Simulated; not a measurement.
# Energy along a hop: V_O in Li₅SbO₅

An O vacancy in Li₅SbO₅ (C2/m), in a supercell of 88 atoms. A path for an O atom between two relaxed sites was found by the nudged elastic band method with five images, the highest of which climbs to the saddle (PBEsol). Points are images; the line only guides the eye.

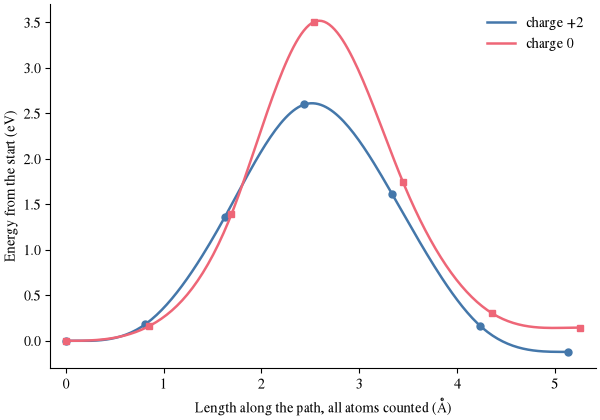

The hop is easiest in charge state +2 and hardest in 0. The barrier in charge state +2 is 2.60 eV forwards and 2.72 eV back; the end lies 0.12 eV below the start. At the highest image the moving O atom is 1.76 Å from its nearest neighbour, a Li atom, against 1.91 Å at the start. The barrier in charge state 0 is 3.51 eV forwards and 3.36 eV back; the end lies 0.15 eV above the start. With an assumed attempt frequency of 10¹³ per second, that means practically no hops at 300 K in charge state +2. Charged cells stand in a uniform background. The host's structure is taken as given; whether Li₅SbO₅ has it at room conditions isn't tested.

Unless a measurement is named, the values are calculated.

Wall times of the underlying runs (nudged elastic band, PBEsol, Li40Sb8O39, 87 atoms, k-mesh 1×1×1, cutoff 420 eV), all on 1 × NVIDIA GB200 (shared by up to 2 runs) with 32 threads of Arm Neoverse V2, shared host:

| charge | wall time |
| --- | --- |
| +2 | 67 s |
| 0 | 44 s |
